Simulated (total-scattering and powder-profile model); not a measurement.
# Lines and peaks in the powder pattern of CoBiO₃

CoBiO₃ in the tetragonal space group P4mm, a = 3.724 Å and c = 4.021 Å (computed by DFT). The scan is simulated, not measured: kinematic lines for Cu Kα₁ and Kα₂ radiation, an instrument's peak width, crystallites of 25 nm and a microstrain of 0.1 %, a background and counting noise; each point is the mean of six steps.

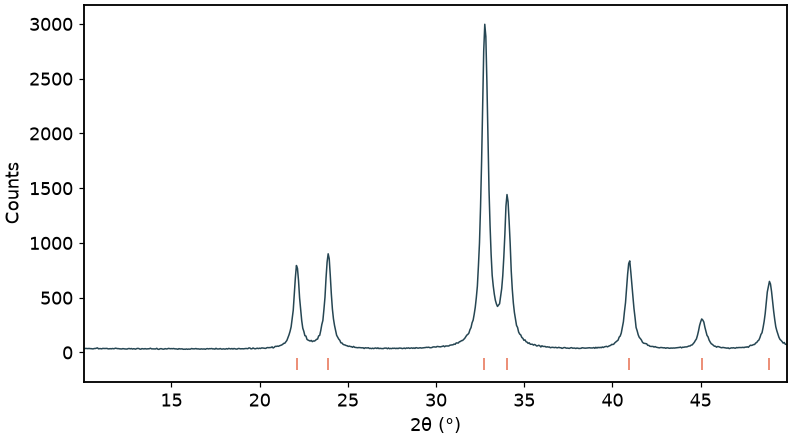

The ticks mark the lines that reach 0.4 % of the strongest; all seven that reach 3 % of the strongest form maxima of their own. The highest peak, at 32.77°, is (101) with d = 2.732 Å. Kα₂ sets a second peak of half the height beside each line, 0.13° higher for (200) at 48.9°, where a line is 0.47° wide, so that the two merge.
